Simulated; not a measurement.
# Be2H2 (triplet): one geometry, many settings

What do other methods and options give for Be2H2 (triplet) at this geometry, and how long do they take?

Method: the settings change from run to run; program: unnamed code, Gaussian basis.

14 further runs of the same task are left out: 4 for a known fault of the program, 2 that didn't finish, 8 set aside as unsound or not needed. Runs told in other sessions of the task aren't counted.

## (1) The system

The geometry is a PBE0/def2-TZVP stationary point (not a proven minimum) of the parent state, kept for this charge and spin.

4 atoms, charge 0, spin multiplicity 3.

Atoms are counted from 1 here; the program's logs count them from 0.

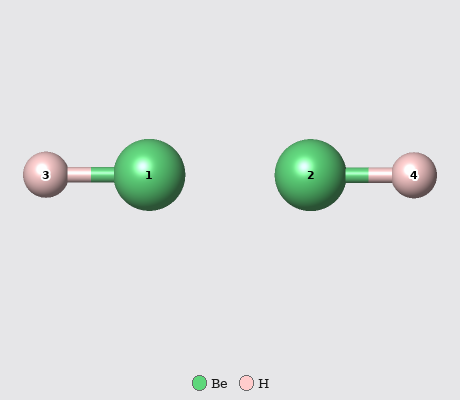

The structure; beryllium green, hydrogen pink; atoms are numbered from 1 in the order of the file.

## (2) CISD/def2-SVP

Contents of in.yaml:

```yaml
crystal:
  periodic: [false, false, false]
  atoms:
    - {symbol: Be, position_ang: [0.000000, 0.000000, 1.052730]}
    - {symbol: Be, position_ang: [0.000000, 0.000000, -1.052730]}
    - {symbol: H, position_ang: [0.000000, 0.000000, 2.400248]}
    - {symbol: H, position_ang: [0.000000, 0.000000, -2.400248]}
basis:
  gaussian: {orbitals: def2-SVP, point_charges: [{charge: 1.00, position_ang: [4.318, 0.714, 0.589]}]}
magnetization: {spin_polarized: false, initial_magnetization: 2}
hamiltonian: {pseudopotentials: {relativity: scalar}}
correlation: {active_space: {ras: {orbitals: [2, 2, 22], electrons: 6, max_holes: 2, max_particles: 2}, fixed_orbitals: true}}
output: {forces: true}
```

The run is started by

```bash
> dft run in.yaml --threads 1 --pin off --events-out ev --progress --plain --max-ram 2393MiB
```

Standard output:

```text
Functional definition: HF
  name "HF"
  cite "Fock, Z. Phys. 61, 126 (1930) doi:10.1007/BF01340294"
  parent pbe
  exchange = exact_x
  correlation = 0
358 factors; integrals over basis functions are off by at most 5.4e-4 eV
mean field evaluation 1: about -821.7841 eV, gradient 8.4e0 eV
mean field evaluation 2: about -821.9072 eV, gradient 8.7e0 eV
mean field evaluation 4: about -823.5528 eV, gradient 1.2e0 eV
mean field evaluation 8: about -823.5824 eV, gradient 5.8e-2 eV
mean field evaluation 16: about -823.5517 eV, gradient 4.5e-1 eV
mean field evaluation 32: about -823.2728 eV, gradient 2.2e-1 eV
mean field -823.58246885 eV, -30.2660974861 hartree, gradient 2.2e-6 eV, S^2 2.000000; 5 other end points of the search recorded, 0 dependent functions left out
reference -823.58246885 eV, -30.2660974861 hartree; 6, 4 occupied and 22, 24 virtual orbitals, 358 factors
state -825.46525916 eV, -30.3352887536 hartree
the calculation of the forces begins
Total energy: -825.46525916 eV, -30.3352887536 hartree
Relativity: scalar
Atom 0 at     0.000000     0.000000     1.052730 Å, force     0.101959     0.016859     0.561433 eV/Å
Atom 1 at     0.000000     0.000000    -1.052730 Å, force    -0.165085    -0.027297    -0.626344 eV/Å
Atom 2 at     0.000000     0.000000     2.400248 Å, force     0.075398     0.012467    -0.242816 eV/Å
Atom 3 at     0.000000     0.000000    -2.400248 Å, force     0.120422     0.019912     0.285749 eV/Å
Dipole moment:    -0.316431    -0.052323    -0.117150 e Å
```

It took 0.99 s on 1 thread of Arm Neoverse N1, shared host.

From the report: 19,596 determinants.

## (3) NEVPT2(10,6)/cc-pVDZ

Contents of in.yaml:

```yaml
crystal:
  periodic: [false, false, false]
  atoms:
    - {symbol: Be, position_ang: [0.000000, 0.000000, 1.052730]}
    - {symbol: Be, position_ang: [0.000000, 0.000000, -1.052730]}
    - {symbol: H, position_ang: [0.000000, 0.000000, 2.400248]}
    - {symbol: H, position_ang: [0.000000, 0.000000, -2.400248]}
basis:
  gaussian: {orbitals: cc-pVDZ}
magnetization: {spin_polarized: false, initial_magnetization: 2}
correlation: {method: sc_nevpt2, electrons: all, active_space: {window: {electrons: 10, orbitals: 6}, states: [{multiplicity: 3, weights: [0.5, 0.5, 0.5]}]}}
```

Launched as before.

Standard output, shortened:

```text
Functional definition: HF
  name "HF"
  cite "Fock, Z. Phys. 61, 126 (1930) doi:10.1007/BF01340294"
  parent pbe
[...]
650 factors; integrals over basis functions are off by at most 2.1e-7 eV
[...]
mean field -824.43259938 eV, -30.2973392068 hartree, gradient 3.0e-6 eV, S^2 2.000000; 3 other end points of the search recorded, 0 dependent functions left out
reference -824.43259938 eV, -30.2973392068 hartree; 6, 4 occupied and 32, 34 virtual orbitals, 650 factors
state -823.92891425 eV, -30.2788291196 hartree
state -819.41248161 eV, -30.1128532813 hartree
state -819.23441666 eV, -30.1063095154 hartree
state -823.92891425 eV, -30.2788291196 hartree; corrected -825.55463298 eV, -30.3385731811 hartree
state -819.41248161 eV, -30.1128532813 hartree; corrected -821.86193910 eV, -30.2028691837 hartree
state -819.23441666 eV, -30.1063095154 hartree; corrected -821.65054464 eV, -30.1951005807 hartree
Total energy: -823.02237224 eV, -30.2455143152 hartree
```

Run time: 0.66 s. Hardware: 1 thread of Arm Neoverse N1, shared host.

From the report: 6 determinants; active occupations (of the averaged states) 2.00, 2.00, 1.67, 1.67, 1.67, 1.00.

## (4) CISD/x2c-TZVPPall

Contents of in.yaml:

```yaml
crystal:
  periodic: [false, false, false]
  atoms:
    - {symbol: Be, position_ang: [0.000000, 0.000000, 1.052730]}
    - {symbol: Be, position_ang: [0.000000, 0.000000, -1.052730]}
    - {symbol: H, position_ang: [0.000000, 0.000000, 2.400248]}
    - {symbol: H, position_ang: [0.000000, 0.000000, -2.400248]}
basis:
  gaussian: {orbitals: x2c-TZVPPall}
magnetization: {spin_polarized: false, initial_magnetization: 2}
correlation: {active_space: {ras: {orbitals: [2, 2, 60], electrons: 6, max_holes: 2, max_particles: 2}, fixed_orbitals: true}}
```

Same command.

Standard output:

```text
Functional definition: HF
  name "HF"
  cite "Fock, Z. Phys. 61, 126 (1930) doi:10.1007/BF01340294"
  parent pbe
  exchange = exact_x
  correlation = 0
452 factors; integrals over basis functions are off by at most 1.0e-3 eV
mean field evaluation 1: about -822.5930 eV, gradient 9.1e0 eV
mean field evaluation 2: about -822.5988 eV, gradient 9.1e0 eV
mean field evaluation 4: about -824.6284 eV, gradient 1.2e0 eV
mean field evaluation 8: about -824.6523 eV, gradient 1.3e-1 eV
mean field evaluation 16: about -824.6421 eV, gradient 7.6e-2 eV
mean field evaluation 32: about -824.6422 eV, gradient 6.4e-2 eV
mean field -824.65285331 eV, -30.3054333895 hartree, gradient 2.6e-6 eV, S^2 2.000000; 3 other end points of the search recorded, 0 dependent functions left out
reference -824.65285331 eV, -30.3054333895 hartree; 6, 4 occupied and 60, 62 virtual orbitals, 452 factors
state -827.08172709 eV, -30.3946928544 hartree
Total energy: -827.08172709 eV, -30.3946928544 hartree
Relativity: scalar
```

Wall time 4.1 s (1 thread of Arm Neoverse N1, shared host).

From the report: 21,100 determinants.

## (5) CCSDT(Q) on UHF/def2-mTZVP

Contents of in.yaml:

```yaml
crystal:
  periodic: [false, false, false]
  atoms:
    - {symbol: Be, position_ang: [0.000000, 0.000000, 1.052730]}
    - {symbol: Be, position_ang: [0.000000, 0.000000, -1.052730]}
    - {symbol: H, position_ang: [0.000000, 0.000000, 2.400248]}
    - {symbol: H, position_ang: [0.000000, 0.000000, -2.400248]}
basis:
  gaussian: {orbitals: def2-mTZVP, point_charges: [{charge: 1.00, position_ang: [3.008, 0.310, -0.926]}]}
magnetization: {spin_polarized: true, initial_magnetization: 2}
hamiltonian: {pseudopotentials: {relativity: scalar}}
correlation: {method: ccsdt_q, electrons: outside_noble_gas, diis_vectors: 1}
accuracy: high
scf: {lower_state_search: off}
```

The command is unchanged.

Standard output, shortened:

```text
Functional definition: HF
  name "HF"
  cite "Fock, Z. Phys. 61, 126 (1930) doi:10.1007/BF01340294"
  parent pbe
[...]
614 factors; integrals over basis functions are off by at most 3.8e-9 eV
[...]
mean field -824.77193007 eV, -30.3098093796 hartree, gradient 1.9e-8 eV, S^2 2.001698; 0 other end points of the search recorded, 0 dependent functions left out
2 core orbitals not correlated: weight in the atoms' cores, before any rotation towards them, 1.000 or more for the frozen orbitals, at most 0.000 for the correlated occupied ones
reference -824.77193007 eV, -30.3098093796 hartree; 4, 2 occupied and 22, 24 virtual orbitals, 614 factors
second order -1.05292877 eV of doubles, -0.00000000 eV of singles
cycle   1  -1.35773965 eV  change   -3.0e-1 eV  update   5.9e-2
[...]
cycle  62  -1.62743682 eV  change  -2.0e-10 eV  update  3.5e-10
perturbative correction -0.00049914 eV, -0.0000183432 hartree
Total energy: -826.39986604 eV, -30.3696349230 hartree
Relativity: scalar
Checks for a lower state left out: stability, starts, cluster_reference, orbital_swaps, neighbouring_geometries, increment
```

Run time: 11 s. Hardware: 1 thread of Arm Neoverse N1, shared host.

From the report: ⟨S²⟩ of the determinant 2.002 (pure triplet: 2.00); correlation -1.6279 eV; T1 0.037; largest double amplitude 0.05.

## (6) BCCD on UHF/cc-pVDZ

Contents of in.yaml:

```yaml
crystal:
  periodic: [false, false, false]
  atoms:
    - {symbol: Be, position_ang: [0.000000, 0.000000, 1.052730]}
    - {symbol: Be, position_ang: [0.000000, 0.000000, -1.052730]}
    - {symbol: H, position_ang: [0.000000, 0.000000, 2.400248]}
    - {symbol: H, position_ang: [0.000000, 0.000000, -2.400248]}
basis:
  gaussian: {orbitals: cc-pVDZ}
magnetization: {spin_polarized: true, initial_magnetization: 2}
correlation: {method: bccd, electrons: all, diis_vectors: 2}
scf: {lower_state_search: off}
output: {forces: true}
```

Launched as before.

Standard output, shortened:

```text
Functional definition: HF
  name "HF"
  cite "Fock, Z. Phys. 61, 126 (1930) doi:10.1007/BF01340294"
  parent pbe
[...]
344 factors; integrals over basis functions are off by at most 1.4e-3 eV
[...]
mean field -824.44119437 eV, -30.2976550669 hartree, gradient 1.6e-6 eV, S^2 2.000916; 0 other end points of the search recorded, 0 dependent functions left out
reference -824.44119437 eV, -30.2976550669 hartree; 6, 4 occupied and 32, 34 virtual orbitals, 344 factors
second order -1.76575655 eV of doubles, -0.00000000 eV of singles
cycle   1  -2.19397309 eV  change   -4.3e-1 eV  update   5.6e-2
[...]
cycle  16  -2.39670392 eV  change   -4.3e-7 eV  update   2.3e-6
[...]
Total energy: -826.83789829 eV, -30.3857323113 hartree
Atom 0 at     0.000000     0.000000     1.052730 Å, force    -0.000000    -0.000000     0.056029 eV/Å
Atom 1 at     0.000000     0.000000    -1.052730 Å, force    -0.000000    -0.000000    -0.056029 eV/Å
Atom 2 at     0.000000     0.000000     2.400248 Å, force     0.000000    -0.000000    -0.109308 eV/Å
Atom 3 at     0.000000     0.000000    -2.400248 Å, force     0.000000     0.000000     0.109308 eV/Å
Dipole moment:     0.000000     0.000000    -0.000000 e Å
Checks for a lower state left out: starts, cluster_reference, orbital_swaps, neighbouring_geometries, increment
```

Run time: 3.2 s. Hardware: 1 thread of Arm Neoverse N1, shared host.

From the report: ⟨S²⟩ of the determinant 2.001 (pure triplet: 2.00); correlation -2.3967 eV; largest double amplitude 0.04.

## (7) CCSDT on ROHF/def2-mTZVP

Edit in.yaml of step 6 so:

```diff
@@ -8,6 +8,5 @@
 basis:
-  gaussian: {orbitals: cc-pVDZ}
-magnetization: {spin_polarized: true, initial_magnetization: 2}
-correlation: {method: bccd, electrons: all, diis_vectors: 2}
-scf: {lower_state_search: off}
+  gaussian: {orbitals: def2-mTZVP}
+magnetization: {spin_polarized: false, initial_magnetization: 2}
+correlation: {method: ccsdt, electrons: all}
 output: {forces: true}
```

Launched as before.

Standard output, shortened:

```text
Functional definition: HF
  name "HF"
  cite "Fock, Z. Phys. 61, 126 (1930) doi:10.1007/BF01340294"
  parent pbe
[...]
564 factors; integrals over basis functions are off by at most 1.2e-7 eV
[...]
mean field -823.98626471 eV, -30.2809367100 hartree, gradient 2.5e-6 eV, S^2 2.000000; 3 other end points of the search recorded, 0 dependent functions left out
[...]
reference -823.98626471 eV, -30.2809367100 hartree; 6, 4 occupied and 22, 24 virtual orbitals, 564 factors
second order -1.72906333 eV of doubles, -0.00118619 eV of singles
cycle   1  -2.11150091 eV  change   -3.8e-1 eV  update   5.7e-2
[...]
cycle  16  -2.37137554 eV  change    5.8e-7 eV  update   3.8e-7
[...]
Total energy: -826.35764024 eV, -30.3680831536 hartree
Atom 0 at     0.000000     0.000000     1.052730 Å, force     0.000000    -0.000000    -0.142554 eV/Å
Atom 1 at     0.000000     0.000000    -1.052730 Å, force    -0.000000    -0.000000     0.142554 eV/Å
Atom 2 at     0.000000     0.000000     2.400248 Å, force    -0.000000     0.000000     0.191821 eV/Å
Atom 3 at     0.000000     0.000000    -2.400248 Å, force     0.000000     0.000000    -0.191821 eV/Å
Dipole moment:     0.000000     0.000000    -0.000000 e Å
```

Wall time 38 s (1 thread of Arm Neoverse N1, shared host); peak memory 0.39 GiB.

From the report: correlation -2.3714 eV; T1 0.023; largest double amplitude 0.05.

## (8) All runs side by side

```tsv
level	correlated	functions	energy (eV)	time
CISD/def2-SVP (beside a point charge, relativity set)	outside noble gas	28	-825.4653	0.99 s
NEVPT2(10,6)/cc-pVDZ (mean of several states)	all	38	-823.0224	0.66 s
CISD/x2c-TZVPPall	outside noble gas	66	-827.0817	4.1 s
CCSDT(Q) on UHF/def2-mTZVP (beside a point charge, relativity set)	outside noble gas	28	-826.3999	11 s
BCCD on UHF/cc-pVDZ	all	38	-826.8379	3.2 s
CCSDT on ROHF/def2-mTZVP	all	28	-826.3576	38 s
```

## (9) What came out

| quantity | value |
| --- | --- |
| runs | 6 |
| quickest | NEVPT2(10,6)/cc-pVDZ (mean of several states), 0.66 s |
| slowest | CCSDT on ROHF/def2-mTZVP, 38 s |

What this shows: Total energies in different bases, with other cores or another treatment of relativity can't be set against each other. CCSDT on ROHF/def2-mTZVP took 57 times as long as NEVPT2(10,6)/cc-pVDZ (mean of several states); the jobs differ in more than the method.
